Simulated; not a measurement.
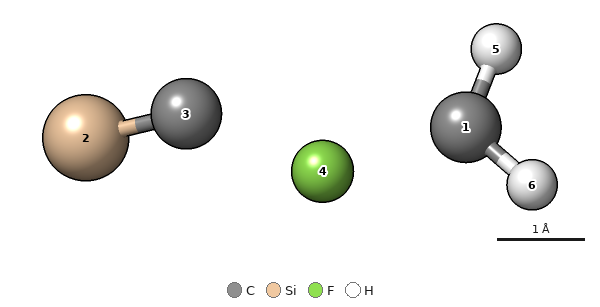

Fig. 1: The starting structure (ball-and-stick view, seen at a tilt; atoms are numbered from 1 in the order of the input).

## Geometry relaxation of C2H2FSi (charge −1)

- system: C2H2FSi, charge −1
- method: RKS PBE-D4/def2-SVPD

Figures and captions count atoms from 1; the log counts them from 0 in places.

Output:
```
Functional definition: PBE
  name "PBE"
  cite "Perdew, Burke & Ernzerhof, Phys. Rev. Lett. 77, 3865 (1996) doi:10.1103/PhysRevLett.77.3865"
  parent pbe
  parameter kappa = 0.804
  parameter beta = 0.06672455060314922
  exchange = pbe_x(kappa = kappa, mu = beta*pi^2/3)
  correlation = pbe_c(beta = beta)
879 factors; their error is unknown
mean field evaluation 1: about -12637.4907 eV, gradient 1.3e2 eV
mean field evaluation 2: about -12538.1129 eV, gradient 2.2e2 eV
mean field evaluation 4: about -12519.7757 eV, gradient 1.6e2 eV
mean field evaluation 8: about -12673.6825 eV, gradient 8.1e-3 eV
mean field evaluation 16: about -12673.1115 eV, gradient 3.3e0 eV
mean field -12673.64990880 eV, -465.7480436401 hartree, gradient 1.4e-5 eV, S^2 0.000000; 1 other end points of the search recorded, 0 dependent functions left out
the calculation of the forces begins
reference -12673.64994851 eV, -465.7480450993 hartree; 19, 19 occupied and 84, 84 virtual orbitals, 879 factors
relax step   1: F+E_penalty+E_count = -12673.76533078 eV  Δ(F+E_penalty+E_count) = +0.000e0 eV  max|allowed force component| = 2.345e1 eV/Å  Δτ_max = 0.0000 Å  (118 SCF iters, accepted)
these checks for a lower state are left out or cut short: starts, cluster_reference, orbital_swaps, neighbouring_geometries, increment
879 factors; their error is unknown
mean field evaluation 32: about -12677.2538 eV, gradient 1.7e-5 eV
mean field -12677.25378589 eV, -465.8804836801 hartree, gradient 1.7e-5 eV, S^2 0.000000; 1 other end points of the search recorded, 0 dependent functions left out
[... from here on the field's lines of each further geometry are left out, up to the last ...]
relax step   2: F+E_penalty+E_count = -12677.36879075 eV  Δ(F+E_penalty+E_count) = -3.603e0 eV  max|allowed force component| = 7.654e0 eV/Å  Δτ_max = 0.1940 Å  (70 SCF iters, accepted)
relax step   3: F+E_penalty+E_count = -12678.48705425 eV  Δ(F+E_penalty+E_count) = -1.118e0 eV  max|allowed force component| = 2.156e0 eV/Å  Δτ_max = 0.1968 Å  (40 SCF iters, accepted)
relax step   4: F+E_penalty+E_count = -12678.83134315 eV  Δ(F+E_penalty+E_count) = -3.443e-1 eV  max|allowed force component| = 1.160e0 eV/Å  Δτ_max = 0.1962 Å  (41 SCF iters, accepted)
relax step   5: F+E_penalty+E_count = -12678.96480265 eV  Δ(F+E_penalty+E_count) = -1.335e-1 eV  max|allowed force component| = 5.217e-1 eV/Å  Δτ_max = 0.1936 Å  (41 SCF iters, accepted)
relax step   6: F+E_penalty+E_count = -12679.02938605 eV  Δ(F+E_penalty+E_count) = -6.458e-2 eV  max|allowed force component| = 7.920e-1 eV/Å  Δτ_max = 0.1857 Å  (41 SCF iters, accepted)
relax step   7: F+E_penalty+E_count = -12679.10196382 eV  Δ(F+E_penalty+E_count) = -7.258e-2 eV  max|allowed force component| = 1.334e0 eV/Å  Δτ_max = 0.1951 Å  (40 SCF iters, accepted)
relax step   8: F+E_penalty+E_count = -12679.22264377 eV  Δ(F+E_penalty+E_count) = -1.207e-1 eV  max|allowed force component| = 3.238e0 eV/Å  Δτ_max = 0.1992 Å  (37 SCF iters, accepted)
relax step   9: F+E_penalty+E_count = -12679.42426875 eV  Δ(F+E_penalty+E_count) = -2.016e-1 eV  max|allowed force component| = 1.562e0 eV/Å  Δτ_max = 0.0781 Å  (32 SCF iters, accepted)
relax step  10: F+E_penalty+E_count = -12679.52511913 eV  Δ(F+E_penalty+E_count) = -1.009e-1 eV  max|allowed force component| = 7.741e-1 eV/Å  Δτ_max = 0.1640 Å  (38 SCF iters, accepted)
relax step  11: F+E_penalty+E_count = -12679.54503338 eV  Δ(F+E_penalty+E_count) = -1.991e-2 eV  max|allowed force component| = 1.779e-1 eV/Å  Δτ_max = 0.0492 Å  (33 SCF iters, accepted)
relax step  12: F+E_penalty+E_count = -12679.55144065 eV  Δ(F+E_penalty+E_count) = -6.407e-3 eV  max|allowed force component| = 3.270e-2 eV/Å  Δτ_max = 0.0344 Å  (32 SCF iters, accepted)
the calculation of the forces begins
reference -12679.42816804 eV, -465.9603907504 hartree; 19, 19 occupied and 84, 84 virtual orbitals, 879 factors
relax step  13: F+E_penalty+E_count = -12679.55188107 eV  Δ(F+E_penalty+E_count) = -4.404e-4 eV  max|allowed force component| = 7.950e-3 eV/Å  Δτ_max = 0.0220 Å  (34 SCF iters, accepted)
879 factors; their error is unknown
mean field evaluation 128: about -12656.3104 eV, gradient 8.5e1 eV
```

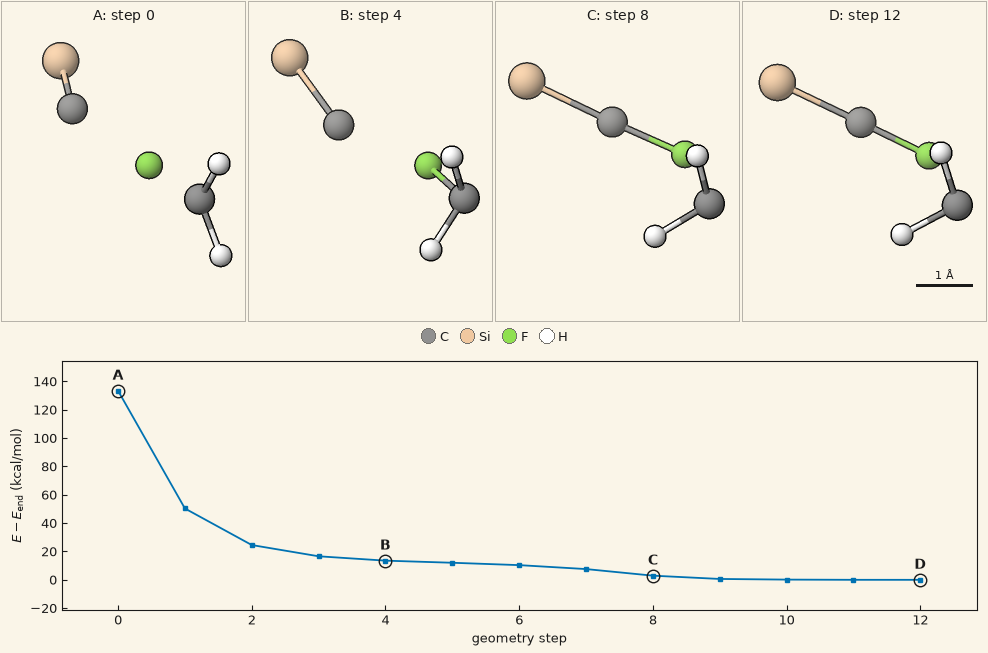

Fig. 2: Frames of the relaxation (ball-and-stick view, seen at a tilt) above the curves, on which the letters mark them (the first geometry is step 0 here and step 1 in the log).

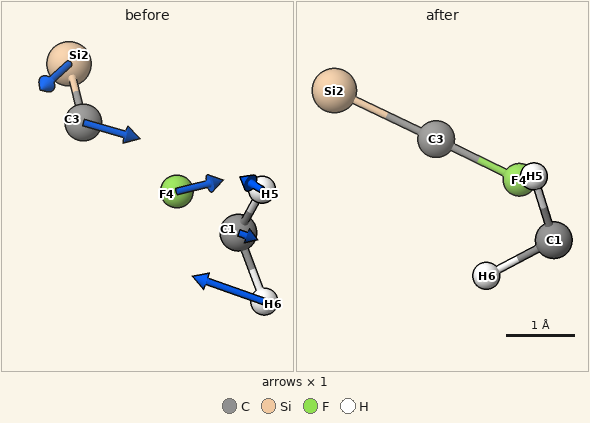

Fig. 3: Before (left) and after (right) the relaxation, at one scale (ball-and-stick view, seen at a tilt). The blue arrows give the displacements, at true length. After 12 geometry steps the energy has fallen by 133.4 kcal/mol. Largest force component: 23 eV/Å at the start, 0.008 eV/Å at the end. The largest move after the best rigid fit is that of H6, 1.14 Å. By element the largest moves are H 1.14 Å, Si 0.97 Å, C 0.90 Å, F 0.78 Å. Distances before and after: C3–F4 1.740 → 1.372 Å, Si2–C3 1.361 → 1.667 Å, C1–H5 1.086 → 1.125 Å. Among the angles that change: H5–C1–H6 115.9° → 100.0°. (Atoms are counted from 1 in the order of the input.)

```
mean field -12679.42812653 eV, -465.9603892251 hartree, gradient 1.7e-5 eV, S^2 0.000000; 3 other end points of the search recorded, 0 dependent functions left out
the calculation of the forces begins
reference -12679.42816804 eV, -465.9603907504 hartree; 19, 19 occupied and 84, 84 virtual orbitals, 879 factors
Total energy: -12679.55192258 eV, -465.9649386458 hartree
Atom 0 at    -1.137068     1.065686    -0.427325 Å, force    -0.002230     0.004482    -0.000390 eV/Å
Atom 1 at     2.141959    -1.553046     0.727822 Å, force    -0.007950    -0.000506    -0.000596 eV/Å
Atom 2 at     0.586004    -1.151278     0.284939 Å, force     0.007370    -0.004135     0.002446 eV/Å
Atom 3 at    -0.685921    -0.793206    -0.083108 Å, force     0.006318    -0.004053     0.000660 eV/Å
Atom 4 at    -0.685747     1.312914     0.572924 Å, force     0.000214     0.001423    -0.000548 eV/Å
Atom 5 at    -0.219207     1.118920    -1.075255 Å, force    -0.003722     0.002788    -0.001572 eV/Å
Dipole moment:     0.068641    -0.012799     0.027933 e Å
```

Trajectory as extended XYZ (Å, eV, eV/Å), 13 frames, from step=1 to step=13:
```
6
Properties=species:S:1:pos:R:3:forces:R:3 step=1 energy=-12673.76533
C    -0.8565    1.0075   -0.3527    0.0016  -1.0899   0.0211
Si    1.7529   -2.3375    0.9377    5.5823 -23.4494   9.6403
C     1.5031   -1.0950    0.4418   -5.6046  22.8856  -9.5936
F     0.0417   -0.4831   -0.2769   -1.6057   3.1878  -0.0688
H    -1.0982    1.5998    0.5254    0.8821  -0.6909   1.0617
H    -1.3429    1.3083   -1.2753    0.7443  -0.8431  -1.0607
6
Properties=species:S:1:pos:R:3:forces:R:3 step=2 energy=-12677.36879
C    -0.9909    0.9262   -0.3207   -0.9741  -1.0999  -0.4481
Si    1.8628   -2.3608    0.9610    3.0483  -7.6543   3.4291
C     1.4065   -1.0289    0.3885   -2.8891   7.4708  -3.4473
F    -0.1047   -0.4156   -0.2448   -1.2087   2.3449  -0.0840
H    -0.9938    1.5683    0.5965    0.8145  -0.5822  -0.5928
H    -1.1799    1.3108   -1.3805    1.2091  -0.4793   1.1432
6
Properties=species:S:1:pos:R:3:forces:R:3 step=3 energy=-12678.48705
C    -1.1602    0.8295   -0.2937    0.2766   1.1106  -0.7882
Si    1.9558   -2.3716    0.9841    0.8677  -1.4919   0.7477
C     1.3251   -0.9949    0.3546   -0.6791   1.6993  -0.7950
F    -0.1990   -0.3366   -0.2428   -0.7060   0.1256   0.0065
H    -0.8898    1.5477    0.5851   -0.0464  -0.8182  -1.3269
H    -1.0320    1.3258   -1.3873    0.2872  -0.6254   2.1560
6
Properties=species:S:1:pos:R:3:forces:R:3 step=4 energy=-12678.83134
C    -1.1961    0.8273   -0.3050    0.6700   0.8650  -0.7594
Si    2.0342   -2.2852    1.0007    0.2170  -0.1017   0.0994
C     1.2432   -0.9785    0.2925   -0.2725   0.2575  -0.1983
F    -0.3720   -0.4269   -0.2225   -0.3369   0.2456   0.0755
H    -0.8350    1.5052    0.5322   -0.1265  -0.5380  -0.3771
H    -0.8742    1.3581   -1.2980   -0.1511  -0.7283   1.1599
6
Properties=species:S:1:pos:R:3:forces:R:3 step=5 energy=-12678.96480
C    -1.1766    0.8609   -0.3297    0.2838  -0.0728  -0.2471
Si    2.0917   -2.1377    1.0029   -0.2999   0.5207  -0.3278
C     1.1214   -0.9764    0.2028    0.0846  -0.5217   0.2773
F    -0.5475   -0.4949   -0.1876    0.0547   0.4439  -0.0559
H    -0.7963    1.4256    0.5524   -0.0352  -0.0583  -0.0058
H    -0.6927    1.3225   -1.2407   -0.0881  -0.3118   0.3593
6
Properties=species:S:1:pos:R:3:forces:R:3 step=6 energy=-12679.02939
C    -1.1278    0.8506   -0.3522   -0.4612   0.7920  -0.2579
Si    2.1438   -2.0073    0.9032   -0.3411   0.3816  -0.2452
C     0.9457   -1.0194    0.2223    0.2585  -0.3703   0.2744
F    -0.5973   -0.5067   -0.1308    0.3760  -0.5737   0.0778
H    -0.8408    1.4255    0.5586    0.1391  -0.1104  -0.0217
H    -0.5235    1.2573   -1.2012    0.0285  -0.1191   0.1725
6
Properties=species:S:1:pos:R:3:forces:R:3 step=7 energy=-12679.10196
C    -1.1021    0.8675   -0.3760   -0.5829   1.2570  -0.4189
Si    2.1900   -1.8353    0.8235   -1.3339   0.7751  -0.5885
C     0.7647   -1.0729    0.2341    0.9661  -0.6090   0.5684
F    -0.6684   -0.5503   -0.1036    0.7415  -1.2388   0.2532
H    -0.8255    1.3937    0.5692    0.2083  -0.1046  -0.0339
H    -0.3587    1.1974   -1.1471    0.0009  -0.0797   0.2197
6
Properties=species:S:1:pos:R:3:forces:R:3 step=8 energy=-12679.22264
C    -1.0975    0.9085   -0.4071    0.0097   1.3471  -0.7436
Si    2.1991   -1.6580    0.7332   -2.7516   0.9545  -0.8248
C     0.5858   -1.1101    0.2595    3.2379  -1.0537   0.9836
F    -0.6920   -0.6498   -0.0688   -0.1676  -0.7271   0.0724
H    -0.7894    1.3615    0.5745    0.1592  -0.2202  -0.0534
H    -0.2059    1.1479   -1.0912   -0.4877  -0.3007   0.5658
6
Properties=species:S:1:pos:R:3:forces:R:3 step=9 energy=-12679.42427
C    -1.1260    0.9780   -0.4285    0.0892   0.4045  -0.3739
Si    2.2036   -1.6477    0.7346   -1.5623   0.4901  -0.4822
C     0.6241   -1.1610    0.2700    0.6881  -0.1053   0.2999
F    -0.7093   -0.6986   -0.0604    0.9494  -0.4826   0.2182
H    -0.7814    1.3713    0.5649    0.1138  -0.1182   0.0208
H    -0.2109    1.1580   -1.0806   -0.2782  -0.1885   0.3173
6
Properties=species:S:1:pos:R:3:forces:R:3 step=10 energy=-12679.52512
C    -1.1332    1.0415   -0.4485    0.7741   0.1844   0.1897
Si    2.1264   -1.5094    0.6922    0.2381  -0.0912   0.0470
C     0.5626   -1.1494    0.2670    0.2372   0.0260   0.1040
F    -0.6999   -0.7607   -0.0465   -0.5178  -0.2224  -0.1528
H    -0.7009    1.2951    0.5761   -0.2540   0.0540  -0.3227
H    -0.1549    1.0829   -1.0403   -0.4777   0.0491   0.1348
6
Properties=species:S:1:pos:R:3:forces:R:3 step=11 energy=-12679.54503
C    -1.1232    1.0404   -0.4396    0.1564   0.1779   0.0056
Si    2.1425   -1.5266    0.7021    0.1156  -0.0585   0.0137
C     0.5761   -1.1726    0.2690   -0.1276   0.0789   0.0230
F    -0.7069   -0.7935   -0.0542    0.0772   0.0219  -0.0163
H    -0.7160    1.3417    0.5715   -0.0636  -0.1304  -0.0940
H    -0.1725    1.1106   -1.0488   -0.1580  -0.0897   0.0680
6
Properties=species:S:1:pos:R:3:forces:R:3 step=12 energy=-12679.55144
C    -1.1311    1.0649   -0.4345   -0.0015  -0.0047   0.0123
Si    2.1429   -1.5469    0.7159   -0.0065  -0.0022  -0.0028
C     0.5832   -1.1492    0.2829   -0.0161  -0.0016   0.0066
F    -0.6934   -0.7908   -0.0726    0.0283  -0.0173  -0.0027
H    -0.6998    1.3134    0.5750    0.0067   0.0101  -0.0327
H    -0.2017    1.1085   -1.0668   -0.0109   0.0157   0.0192
6
Properties=species:S:1:pos:R:3:forces:R:3 step=13 energy=-12679.55188
C    -1.1371    1.0657   -0.4273   -0.0022   0.0045  -0.0004
Si    2.1420   -1.5530    0.7278   -0.0080  -0.0005  -0.0006
C     0.5860   -1.1513    0.2849    0.0074  -0.0041   0.0024
F    -0.6859   -0.7932   -0.0831    0.0063  -0.0041   0.0007
H    -0.6857    1.3129    0.5729    0.0002   0.0014  -0.0005
H    -0.2192    1.1189   -1.0753   -0.0037   0.0028  -0.0016
```

This output came from the following input.

Input file:
```yaml
crystal:
  periodic: [false, false, false]
  atoms:
    - {symbol: C, position_ang: [-0.856545, 1.007506, -0.352664]}
    - {symbol: Si, position_ang: [1.752931, -2.337463, 0.937681]}
    - {symbol: C, position_ang: [1.503078, -1.095037, 0.441801]}
    - {symbol: F, position_ang: [0.041665, -0.483069, -0.276910]}
    - {symbol: H, position_ang: [-1.098171, 1.599781, 0.525431]}
    - {symbol: H, position_ang: [-1.342937, 1.308271, -1.275340]}
basis:
  gaussian: {orbitals: def2-SVPD}
total_charge: -1
hamiltonian: {xc: pbe, dispersion: d4}
relax: {f_tol: 0.03, max_steps: 250}
```

Run as:
```bash
dft run in.yaml --threads 2 --pin off --events-out ev --progress --plain --max-ram 4352MiB
```

Key numbers:

- outcome: converged
- total energy: −12679.5519 eV
- mean-field energy: −12679.4282 eV
- dispersion energy: −0.1238 eV
- SCF solution under orbital rotations: stable
- largest force (length of the vector) at the end: 0.009 eV/Å
- hardware: 2 threads of Arm Neoverse V2, 23 GiB of memory available, shared host
- wall time: 23 s (CPU time 43 s)
- peak memory: 0.4 GiB
